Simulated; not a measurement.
# Collinear magnetic orders of NiC2S2N2

A self-consistent run ends on one state, which hangs on the start. Several orders of NiC2S2N2 are therefore started and their energies compared.

Program: an electronic-structure code. Level of theory: PBEsol with U = 6 eV on Ni d; plane-wave spin-polarised DFT, collinear, default PAW files, self-consistent single point. Results are calculated unless marked as measured.

### 1. The starting structure

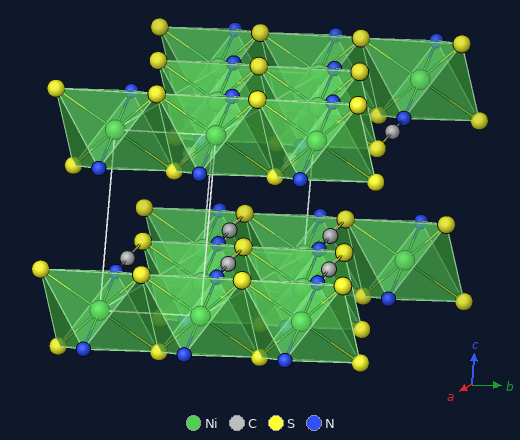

The cell as given, slightly off an axis (nickel green, carbon light grey, sulfur yellow, nitrogen blue). 1×2×1 cells are drawn. This picture shows the conventional cell, with its axes. Some periodic images of atoms are drawn too.

### 2. Run 1 (ferro +)

A self-consistent run from these starting moments shows which magnetic state they lead to.

All moments start parallel, the simplest order.

Contents of input.yaml:

```yaml
crystal:
  lattice:
    - [5.2535, -1.809445, 0.0]
    - [5.2535, 1.809445, 0.0]
    - [-1.8540286848, 0.0, 5.8770086257]
  atoms:
    - { symbol: Ni, position: [0.0, 0.0, 0.0], spin: 2.0 }
    - { symbol: C, position: [0.7633, 0.7633, 0.2086] }
    - { symbol: C, position: [0.2367, 0.2367, 0.7914] }
    - { symbol: S, position: [0.6222, 0.6222, 0.2543] }
    - { symbol: S, position: [0.3778, 0.3778, 0.7457] }
    - { symbol: "N", position: [0.8675, 0.8675, 0.1699] }
    - { symbol: "N", position: [0.1325, 0.1325, 0.8301] }
magnetization:
  spin_polarized: true
kpoints:
  mp_grid: { grid: [10, 10, 6] }
hamiltonian:
  xc: pbesol
  hubbard:
    sites: [{ species: Ni, l: d, u_eff: 6.0 }]
    projectors: ortho-atomic
scf:
  occupations: { method: fermi_dirac, width: 0.1 }
checkpoint:
  write: ground.run
  compress: false
  write_wavefunctions: false
  write_every: 100000
```

Command:

```bash
> dft run input.yaml --threads 4 --pin off --max-ram 15360MiB --backend cpu --events-out ev --progress --plain --runs-dir out
```

Numbers of over 12 decimals in the logs are rounded to 6 here.

Log:

```text
Engine: dft, aarch64-unknown-linux-gnu
Pseudopotentials: kind: paw
Pseudopotential: Ni, paw, valence charge 18, recommended cutoff 420 eV (normal), Ni.paw
Pseudopotential: C, paw, valence charge 4, recommended cutoff 420 eV (normal), C.paw
Pseudopotential: S, paw, valence charge 6, recommended cutoff 420 eV (normal), S.paw
Pseudopotential: N, paw, valence charge 5, recommended cutoff 420 eV (normal), N.paw
Functional definition: PBEsol
  exchange = pbesol_x
  correlation = pbesol_c
Crystal: 7 atoms, lattice volume = 111.733 Å³
Basis set: ecut = 420 eV, 2179 PW (Γ)
Bands: 32, of which v1, the nominal top of the filled ones, is band 24 counted from 1 (23 counted from 0)
Symmetry: 4 space group operations
Space group: C2/m (ITA 12), of the structure as read, at distance tolerance 4.8e-5 Å
Magnetic group: BNS 12.58 (UNI 65), of the structure as read, at distance tolerance 4.8e-5 Å
k-points: 172 of 600
Non-local potential: Ni, projectors of the file, l = 0: 3, l = 1: 2, l = 2: 3, l = 3: 1
Non-local potential: C, projectors of the file, l = 0: 2, l = 1: 2, l = 2: 1
Non-local potential: S, projectors of the file, l = 0: 2, l = 1: 2, l = 2: 2
Non-local potential: N, projectors of the file, l = 0: 2, l = 1: 2, l = 2: 1
PAW form: soft (Blöchl's): semilocal exchange-correlation on the pseudo side does not see the compensation charge
PAW frozen core: Ni, regenerated for the run's functional, and the local potential with it (the file was generated under x = pbe(κ = 0.804, μ = 0.219515), c = pbe(β = 0.066725))
PAW frozen core: C, regenerated for the run's functional, and the local potential with it (the file was generated under x = pbe(κ = 0.804, μ = 0.219515), c = pbe(β = 0.066725))
PAW frozen core: S, regenerated for the run's functional, and the local potential with it (the file was generated under x = pbe(κ = 0.804, μ = 0.219515), c = pbe(β = 0.066725))
PAW frozen core: N, regenerated for the run's functional, and the local potential with it (the file was generated under x = pbe(κ = 0.804, μ = 0.219515), c = pbe(β = 0.066725))
PAW one-centre angular grid: Ni, 590 points (default); XC on 64 Gauss nodes
PAW one-centre angular grid: C, 110 points (default); XC on 64 Gauss nodes
PAW one-centre angular grid: S, 110 points (default); XC on 64 Gauss nodes
PAW one-centre angular grid: N, 110 points (default); XC on 64 Gauss nodes
Initial density: superposition of atomic densities (chi_scale 0.1, normalization cell, long waves kept (reshape's long-wave potential 0.20 eV rms))
Starting moments: Σ|m| = 2 μB on 1 of 7 sites
Initial wavefunctions: pseudopotential atomic-orbital guess
Functional: x = pbesol(κ = 0.804, μ = 0.123457), c = pbesol(β = 0.046)
SCF iter   1: F=—  HF=-8830.730078 eV  |F-HF|=—  |Δ(HF+E_count)|=         —  Δρ=2.01e-1 (↑5.03e-2 ↓2.01e-1)  dr2=6.27e1  dr2_m=6.97e0  M=0.203 μB ∫|m|=0.249 μB  β_m=0.30  ethr=3.10e-3  ⟨swp⟩=6.6  Hψ=53100  notcnv=0
preconditioner: auto → Kerker (q_TF=auto, 2.370 Å⁻¹)  [metal: Δε(μ)=0.001 eV  Ē_g=12.628 eV  σ=0.100 eV  W_gap=0.00  n_scr=24 (ndim 8)  ℏωp=22.2 eV  f_vac=0.062  D(μ)=3.68/eV (n_scr^D=26)]
spin=Collinear: Kerker preconditioning applied to the charge; magnetization (m = ρ↑ − ρ↓) channel mixes plain (no charge-response kernel on spin).
SCF iter   2: F=—  HF=-8822.135957 eV  |F-HF|=—  |Δ(HF+E_count)|=    8.59e0  Δρ=3.87e-2 (↑3.62e-2 ↓3.87e-2)  dr2=5.16e0  dr2_m=3.53e-1  M=1.714 μB ∫|m|=1.761 μB  β_m=0.30  ethr=3.10e-3  ⟨swp⟩=3.4  Hψ=29251  notcnv=0  defer=826
SCF iter   3: F=—  HF=-8821.389777 eV  |F-HF|=—  |Δ(HF+E_count)|=   7.46e-1  Δρ=3.12e-2 (↑2.19e-2 ↓3.12e-2)  dr2=3.67e0  dr2_m=2.06e-1  M=1.744 μB ∫|m|=1.801 μB  β_m=0.30  ethr=3.10e-3  ⟨swp⟩=2.2  Hψ=21315  notcnv=0  defer=815
SCF iter   4: F=—  HF=-8820.711709 eV  |F-HF|=—  |Δ(HF+E_count)|=   6.78e-1  Δρ=3.46e-2 (↑1.19e-2 ↓3.46e-2)  dr2=1.26e0  dr2_m=2.95e-1  M=1.977 μB ∫|m|=2.055 μB  β_m=1.00  ethr=3.10e-3  ⟨swp⟩=2.9  Hψ=21801  notcnv=0  defer=810
SCF iter   5: F=—  HF=-8820.948802 eV  |F-HF|=—  |Δ(HF+E_count)|=   2.37e-1  Δρ=1.03e-2 (↑8.33e-3 ↓1.03e-2)  dr2=3.67e-1  dr2_m=2.60e-3  M=1.991 μB ∫|m|=2.112 μB  β_m=1.00  ethr=2.63e-3  ⟨swp⟩=2.1  Hψ=15929  notcnv=0  defer=796
SCF iter   6: F=—  HF=-8821.110185 eV  |F-HF|=—  |Δ(HF+E_count)|=   1.61e-1  Δρ=9.57e-3 (↑5.08e-3 ↓9.57e-3)  dr2=1.54e-1  dr2_m=7.17e-3  M=1.987 μB ∫|m|=2.113 μB  β_m=0.30  ethr=7.64e-4  ⟨swp⟩=2.0  Hψ=18091  notcnv=0  defer=797
Mixer restart at iter 6: flushing history
spin-set hold released at iteration 6 (site moments contracting): the magnetisation degrees of freedom join the quasi-Newton model from the next iteration; the mixer history was flushed
SCF iter   7: F=—  HF=-8821.239995 eV  |F-HF|=—  |Δ(HF+E_count)|=   1.30e-1  Δρ=4.76e-3 (↑1.98e-3 ↓4.76e-3)  dr2=3.84e-2  dr2_m=7.53e-3  M=1.996 μB ∫|m|=2.128 μB  β_m=0.45  ethr=3.21e-4  ⟨swp⟩=2.0  Hψ=18269  notcnv=0  defer=797
SCF iter   8: F=—  HF=-8821.375330 eV  |F-HF|=—  |Δ(HF+E_count)|=   1.35e-1  Δρ=4.42e-3 (↑3.50e-3 ↓4.42e-3)  dr2=2.12e-2  dr2_m=1.27e-2  M=1.998 μB ∫|m|=2.129 μB  β_m=0.46  ethr=7.99e-5  ⟨swp⟩=2.0  Hψ=19884  notcnv=0  defer=797
SCF iter   9: F=—  HF=-8821.489521 eV  |F-HF|=—  |Δ(HF+E_count)|=   1.14e-1  Δρ=8.09e-3 (↑7.27e-4 ↓8.09e-3)  dr2=7.76e-2  dr2_m=1.68e-2  M=2.000 μB ∫|m|=2.127 μB  β_m=0.73  ethr=4.42e-5  ⟨swp⟩=2.1  Hψ=18286  notcnv=0  defer=798
[...]
SCF iter  15: F=—  HF=-8821.507387 eV  |F-HF|=—  |Δ(HF+E_count)|=   6.31e-6  Δρ=3.87e-5 (↑9.52e-6 ↓3.87e-5)  dr2=3.06e-6  dr2_m=2.97e-7  M=2.000 μB ∫|m|=2.106 μB  β_m=0.98  ethr=2.98e-8  ⟨swp⟩=2.0  Hψ=15673  notcnv=0  defer=796
SCF iter  16: F=—  HF=-8821.507388 eV  |F-HF|=—  |Δ(HF+E_count)|=   1.30e-6  Δρ=2.20e-5 (↑8.66e-6 ↓2.20e-5)  dr2=8.34e-7  dr2_m=6.04e-8  M=2.000 μB ∫|m|=2.106 μB  β_m=0.96  ethr=6.37e-9  ⟨swp⟩=2.2  Hψ=14989  notcnv=0  defer=796
iter 17 met the thresholds in force, and the SCF goes on: an eigenvalue changes by 1.45 meV, over its tolerance of 0.50 meV (output.eigenvalues, Limitations)
SCF iter  17: F=-8821.507388 eV  HF=-8821.507388 eV  |F-HF|=2.24e-8  |Δ(HF+E_count)|=   1.25e-7  Δρ=5.14e-6 (↑4.63e-6 ↓5.14e-6)  dr2=4.30e-8  dr2_m=5.31e-9  M=2.000 μB ∫|m|=2.106 μB  β_m=0.98  ethr=2.08e-10  ⟨swp⟩=8.9  Hψ=48306  notcnv=0
SCF iter  18: F=-8821.507389 eV  HF=-8821.507389 eV  |F-HF|=1.20e-8  |Δ(HF+E_count)|=   8.40e-8  Δρ=2.68e-6 (↑8.26e-7 ↓2.68e-6)  dr2=8.56e-9  dr2_m=1.66e-9  M=2.000 μB ∫|m|=2.106 μB  ethr=8.95e-11  ⟨swp⟩=1.1  Hψ=30929  notcnv=0
SCF 1 converged in 18 iterations: F = -8821.507389 eV  dr2 = 8.56e-9
  greatest PAW one-centre occupation: 1.002 electrons in one spin orbital (limit 2), on the Ni atom at site 0 (counted from 0), in its partial waves of l = 1
Symmetry: 2 space group operations
k-points: 304 of 600
Initial density: read from a saved state, or passed on in memory by an earlier SCF of this step, an earlier step, the calling program or the single point that the run made first
Starting moments: Σ|m| = 2 μB on 1 of 7 sites; this step starts from the density that it was given
Initial wavefunctions: those read from a saved state, or passed on in memory by an earlier step or the calling program
iter 1 solved again at ethr=1.78e-11 eV; its pass at ethr=2.08e-6 eV (dr2=8.54e-9 eV) is discarded
SCF iter   1: F=—  HF=-8821.507389 eV  |F-HF|=—  |Δ(HF+E_count)|=         —  Δρ=2.68e-6 (↑8.19e-7 ↓2.68e-6)  dr2=8.54e-9  dr2_m=1.66e-9  M=2.000 μB ∫|m|=2.106 μB  ethr=1.78e-11  ⟨swp⟩=1.0  Hψ=95716  notcnv=0
preconditioner: auto → Resta (q_TF=auto, 2.370 Å⁻¹)  ε∞=4.7  [insulator: Δε(μ)=1.518 eV  Ē_g=11.564 eV  σ=0.100 eV  W_gap=1.00  n_scr=24 (ndim 8)  ℏωp=22.2 eV  f_vac=0.105  D(μ)=0.00/eV (n_scr^D=0)  ε∞_Penn≈4.7]
spin=Collinear: Resta preconditioning applied to the charge; magnetization (m = ρ↑ − ρ↓) channel mixes plain (no charge-response kernel on spin).
SCF iter   2: F=—  HF=-8821.503489 eV  |F-HF|=—  |Δ(HF+E_count)|=   3.90e-3  Δρ=2.89e-3 (↑1.07e-3 ↓2.89e-3)  dr2=1.53e-2  dr2_m=9.40e-4  M=2.000 μB ∫|m|=2.103 μB  ethr=2.08e-6  ⟨swp⟩=1.0  Hψ=83387  notcnv=0
SCF iter   3: F=—  HF=-8821.507306 eV  |F-HF|=—  |Δ(HF+E_count)|=   3.82e-3  Δρ=9.14e-5 (↑3.27e-5 ↓9.14e-5)  dr2=6.62e-6  dr2_m=2.05e-6  M=2.000 μB ∫|m|=2.106 μB  ethr=2.08e-6  ⟨swp⟩=1.0  Hψ=43372  notcnv=0
SCF iter   4: F=-8821.507389 eV  HF=-8821.507389 eV  |F-HF|=5.31e-9  |Δ(HF+E_count)|=   8.29e-5  Δρ=2.13e-6 (↑6.01e-7 ↓2.13e-6)  dr2=6.94e-9  dr2_m=1.09e-9  M=2.000 μB ∫|m|=2.106 μB  ethr=2.08e-10  ⟨swp⟩=1.5  Hψ=41651  notcnv=0
SCF 2 converged in 4 iterations: F = -8821.507389 eV  dr2 = 6.94e-9
an SCF along what the orbitals of the run's state read of its open shells (or to have them read: on a GPU, or by another smearing), with 2 of the crystal's symmetry operations given up (304 k-points in place of 172), reached no lower state that the run goes on to. This is no proof of a minimum
SCF converged after 18 iterations
an eigenvalue changed by more than its tolerance at an iteration that met the thresholds in force, so the SCF went on 1 time: the last check found none over its tolerance
Magnetization: 1.9999 μB (24.9999 up, 23.0001 down)
Absolute magnetization: 2.1049 μB (∫|ρ↑−ρ↓|, with the PAW one-centre terms)
Spin contamination: 0.0078 ħ² per cell (⟨S²⟩ above its minimum at these occupations)
Per-site moments (μB) at R_I (Å): [(1.506338, 0.815819), (-0.00156843, 0.490275), (-0.00156843, 0.490275), (0.041341, 0.655922), (0.041341, 0.655922), (0.041502, 0.490275), (0.041502, 0.490275)]
Free energy (F): -8821.507389 eV
Harris-Foulkes:  -8821.507389 eV  (|F-HF|=1.20e-8)
Internal energy: -8821.507240 eV  (E = F + TS)
E sigma→0 (E₀):  -8821.507314 eV
Entropy (-TS):   -0.000148 eV (-0.021 meV/atom)
Fermi energy:    4.664905 eV
--- Per-component energies (eV) ---
  E_band       = -662.789417
  E_kinetic    = 922.824300
  E_local      = -7399.144635  (includes V_loc(G=0)·N_el)
  E_nonlocal   = 848.884644
  E_hartree    = 3057.682189
  E_xc         = -482.133809
  E_vxc        = -542.363262  (∫ρ·V_xc dr)
  E_hubbard    = 1.369120  (on-site DFT+U / exact-exchange correction)
  E_vhub       = -22.544670  (the Hubbard potential's part of the band-sum identity)
  E_paw        = -3200.333064  (= ΣΔE_a)
  E_vpaw       = -585.812797  (= ΣTr[D̂ρ^β])
  E_aug_tail   = 0.000700  (compensation charges beyond the density's cutoff)
  E_ewald      = -2571.076272
  E_core_change = 0.419586  (= ΣΔE_core)
  E_smearing   = -0.000148  (= −TS)
  E_closure    = -0.000000  (closes the sum)
  Σ components = -8821.507389   (vs F -8821.507389, Δ=0.00e0)
Occupation matrices written to <dir>
```

Elapsed: 2.2 min, on 4 threads of Arm Neoverse V1, shared host; peak memory 4.7 GiB; 8.6 min of CPU time.

The column dr2 measures how far the density is from self-consistency, as an energy; F and HF (Harris–Foulkes) agree once it is small.

Site moment by atom:

```tsv
atom	site moment (μB)
Ni1	1.51
C2	0.00
C3	0.00
S4	0.04
S5	0.04
N6	0.04
N7	0.04
```

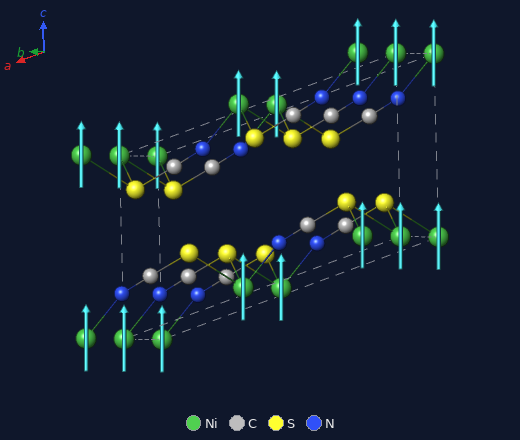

Site moment as arrows, the longest 1.51 μB. Up and down stand for the sign. Arrows give size and sign along the axis of quantisation, drawn up and down the page. 1×2×1 conventional cells are drawn. Some periodic images of atoms are drawn too.

The run ends ferromagnetic, with moments up to 1.51 μB.

### 3. Run 2 (antiferro q=(0,1/2,0) +−)

Wavevectors q are in fractions of the reciprocal vectors of the first cell as typed.

Opposed moments come next; the k mesh has the same density, so that energies compare.

The shells start from the occupation matrices of the lowest run so far, in the hope that the orders share one orbital state.

This order needs a doubled cell of 14 atoms.

Contents of input.yaml:

```yaml
crystal:
  lattice:
    - [5.2535, -1.809445, 0.0]
    - [10.507, 3.61889, 0.0]
    - [-1.8540286848, 0.0, 5.8770086257]
  atoms:
    - { symbol: Ni, position: [0.0, 0.0, 0.0], spin: 2.0 }
    - { symbol: Ni, position: [0.0, 0.5, 0.0], spin: -2.0 }
    - { symbol: C, position: [0.7633, 0.38165, 0.2086] }
    - { symbol: C, position: [0.7633, 0.88165, 0.2086] }
    - { symbol: C, position: [0.2367, 0.11835, 0.7914] }
    - { symbol: C, position: [0.2367, 0.61835, 0.7914] }
    - { symbol: S, position: [0.6222, 0.3111, 0.2543] }
    - { symbol: S, position: [0.6222, 0.8111, 0.2543] }
    - { symbol: S, position: [0.3778, 0.1889, 0.7457] }
    - { symbol: S, position: [0.3778, 0.6889, 0.7457] }
    - { symbol: "N", position: [0.8675, 0.43375, 0.1699] }
    - { symbol: "N", position: [0.8675, 0.93375, 0.1699] }
    - { symbol: "N", position: [0.1325, 0.06625, 0.8301] }
    - { symbol: "N", position: [0.1325, 0.56625, 0.8301] }
magnetization:
  spin_polarized: true
kpoints:
  mp_grid: { grid: [10, 5, 6] }
hamiltonian:
  xc: pbesol
  hubbard:
    occupation_matrices:
      a0_more:
        matrix:
          - [0.9933, 0.0007, 0.0, 0.0038, 0.0]
          - [0.0007, 0.9927, 0.0, -0.0032, 0.0]
          - [0.0, 0.0, 0.9923, 0.0, -0.002]
          - [0.0038, -0.0032, 0.0, 0.9891, 0.0]
          - [0.0, 0.0, -0.002, 0.0, 0.9921]
      a0_less:
        matrix:
          - [0.9842, 0.0451, 0.0, 0.0405, 0.0]
          - [0.0451, 0.5304, 0.0, -0.3659, 0.0]
          - [0.0, 0.0, 0.4691, 0.0, 0.3168]
          - [0.0405, -0.3659, 0.0, 0.6968, 0.0]
          - [0.0, 0.0, 0.3168, 0.0, 0.7877]
    sites:
      - { site: 0, l: d, u_eff: 6.0, starting_ns: [{ spin: up, occupation_matrix: a0_more }, { spin: down, occupation_matrix: a0_less }] }
      - { site: 1, l: d, u_eff: 6.0, starting_ns: [{ spin: up, occupation_matrix: a0_less }, { spin: down, occupation_matrix: a0_more }] }
    projectors: ortho-atomic
scf:
  occupations: { method: fermi_dirac, width: 0.1 }
  lower_state_search: "off"
checkpoint:
  write: ground.run
  compress: false
  write_wavefunctions: false
  write_every: 100000
```

Log:

```text
[...]
Crystal: 14 atoms, lattice volume = 223.465 Å³
Basis set: ecut = 420 eV, 4375 PW (Γ)
Bands: 64, of which v1, the nominal top of the filled ones, is band 48 counted from 1 (47 counted from 0)
Symmetry: 2 space group operations
[...]
k-points: 152 of 300
[...]
Starting moments: Σ|m| = 4 μB on 2 of 14 sites
Starting magnetic order: antiferromagnet; a translation exchanges its spin sublattices: spin-degenerate at every k-point
[...]
the translation (0, 0.5, 0) carries every atom to within crystal.symmetry.tolerance of an atom of its element with the starting moment reversed, but both spin channels are solved: the dense FFT box has an odd point count along it
SCF iter   1: F=—  HF=-17659.742546 eV  |F-HF|=—  |Δ(HF+E_count)|=         —  Δρ=1.43e-1 (↑1.43e-1 ↓1.43e-1)  dr2=1.21e2  dr2_m=1.31e1  M=0.000 μB ∫|m|=0.593 μB  β_m=0.30  ethr=3.10e-3  ⟨swp⟩=5.7  Hψ=82385  notcnv=0  defer=815
[...]
SCF iter  16: F=—  HF=-17642.998112 eV  |F-HF|=—  |Δ(HF+E_count)|=   6.48e-4  Δρ=7.18e-4 (↑7.18e-4 ↓7.18e-4)  dr2=4.19e-3  dr2_m=4.18e-5  M=0.000 μB ∫|m|=3.800 μB  β_m=0.30  ethr=1.30e-7  ⟨swp⟩=1.6  Hψ=17834  notcnv=0  defer=1940
[...]
spin-set hold released at iteration 16 (site moments' squared step at or under half its running peak, from the soft ceiling on): the magnetisation degrees of freedom join the quasi-Newton model from the next iteration; the mixer history was flushed
SCF iter  17: F=—  HF=-17642.997966 eV  |F-HF|=—  |Δ(HF+E_count)|=   1.46e-4  Δρ=2.10e-4 (↑2.10e-4 ↓2.10e-4)  dr2=2.91e-4  dr2_m=3.57e-6  M=-0.000 μB ∫|m|=3.797 μB  β_m=0.35  ethr=1.30e-7  ⟨swp⟩=2.2  Hψ=32798  notcnv=0  defer=1940
[...]
SCF iter  27: F=-17642.998320 eV  HF=-17642.998320 eV  |F-HF|=2.55e-9  |Δ(HF+E_count)|=   2.19e-8  Δρ=1.07e-6 (↑9.99e-7 ↓1.07e-6)  dr2=4.44e-9  dr2_m=6.16e-10  M=0.000 μB ∫|m|=3.799 μB  ethr=1.04e-10  ⟨swp⟩=2.0  Hψ=35264  notcnv=0
SCF 1 converged in 27 iterations: F = -17642.998320 eV  dr2 = 4.44e-9
[...]
SCF converged after 27 iterations
Magnetization: 0.0000 μB (48.0000 up, 48.0000 down)
Absolute magnetization: 3.7998 μB (∫|ρ↑−ρ↓|, with the PAW one-centre terms)
[...]
Per-site moments (μB) at R_I (Å): [(1.504372, 0.815819), (-1.504372, 0.815819), (-0.00174488, 0.490275), (0.00174492, 0.490275), (0.00174492, 0.490275), (-0.00174488, 0.490275), (-0.00148148, 0.655922), (0.00148136, 0.655922), (0.00148136, 0.655922), (-0.00148148, 0.655922), (-0.017619, 0.490275), (0.017619, 0.490275), (0.017619, 0.490275), (-0.017619, 0.490275)]
Free energy (F): -17642.998320 eV
[...]
Internal energy: -17642.998060 eV  (E = F + TS)
E sigma→0 (E₀):  -17642.998190 eV
Entropy (-TS):   -0.000260 eV (-0.019 meV/atom)
Fermi energy:    4.653235 eV
[...]
--- Specified on-site occupations, and those of the state reported ---
  electrons in the specified blocks: 16.8554 specified, 16.8482 found
  site 0 (l=d) ↓: largest change of an orbital's occupation 0.0105; electrons 3.4682 specified, 3.4661 found; spectral distance 0.0042
  site 1 (l=d) ↑: largest change of an orbital's occupation 0.0105; electrons 3.4682 specified, 3.4661 found; spectral distance 0.0042
[...]
Occupation matrices written to <dir>
```

Wall time 3.1 min (4 threads); peak memory 3.4 GiB.

Site moment by atom:

```tsv
atom	site moment (μB)
Ni1	1.50
Ni2	-1.50
C3	0.00
C4	0.00
C5	0.00
C6	0.00
S7	0.00
S8	0.00
S9	0.00
S10	0.00
N11	-0.02
N12	0.02
N13	0.02
N14	-0.02
```

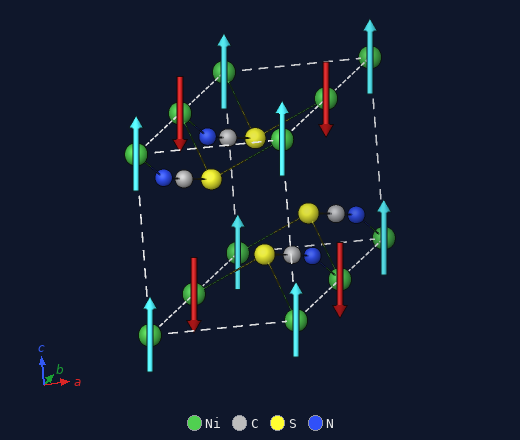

Site moment as arrows, the longest 1.50 μB. Up and down stand for the sign. Arrows give size and sign along the axis of quantisation, drawn up and down the page. The two directions have two colours. Bonds to atoms that aren't drawn are left out. Some periodic images of atoms are drawn too.

The run ends antiferromagnetic, with moments up to 1.50 μB, 1.18 meV an atom above the first run in free energy.

(Part 1 of 3 ends here.)

[Logs and program files are shortened in this print: banners, set-up blocks, solver, clock and traceback lines can be left out without a mark of their own.]

[Logs are printed without paths, hosts, clocks, repeated set-up lines and the standing remarks that a program may print on its own settings, such as how far it seeks lower states.]

[Hosts, paths, dates, database ids (printed as entryN), source tags and the programs' standing remarks are cut or masked in the printed files.]

[Where a cell is said to come from a database of computed structures, the database is the Materials Project.]
